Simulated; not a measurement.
# Optical absorption of AlAs by PBEsol, LDA and r²SCAN

AlAs (space group F4̄3m, No. 216), with a = 5.661 Å. The same cell was run with PBEsol, LDA and r²SCAN on 10 × 10 × 10 k-points with the bands interpolated in between, for independent particles. The plot shows ε₂.

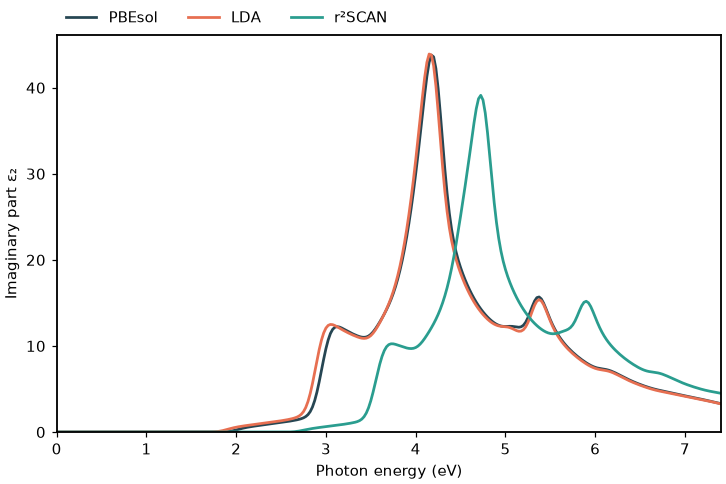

| functional | smallest vertical gap (eV) | ε∞ | one peak of ε₂ (eV) |
| --- | --- | --- | --- |
| PBEsol | 1.96 | 10.17 | 4.2 |
| LDA | 1.85 | 10.32 | 4.2 |
| r²SCAN | 2.70 | 8.40 | 4.7 |

r²SCAN opens the widest vertical gap, 2.70 eV, 0.85 eV more than LDA, and has the lowest ε∞. Excitons are missing, so measured absorption is stronger near its onset. Local fields are left out. With PBEsol the smallest gap of all, 1.33 eV, is indirect; the weak absorption that sets in there needs phonons and is missing here. All of these functionals as a rule give too small a gap.

Unless a measurement is named, the values are calculated.

What the underlying runs cost (SCF, optical response and bands, AlAs, 2 atoms, k-mesh 7×7×7, dense mesh 10×10×10), all on 4 threads of Intel Xeon at 2.50GHz (Skylake/Cascade Lake), shared host:

| level | cutoff | wall time |
| --- | --- | --- |
| PBEsol | 420 eV | 14 s |
| LDA | 420 eV | 14 s |
| r2SCAN | 500 eV | 27 s |
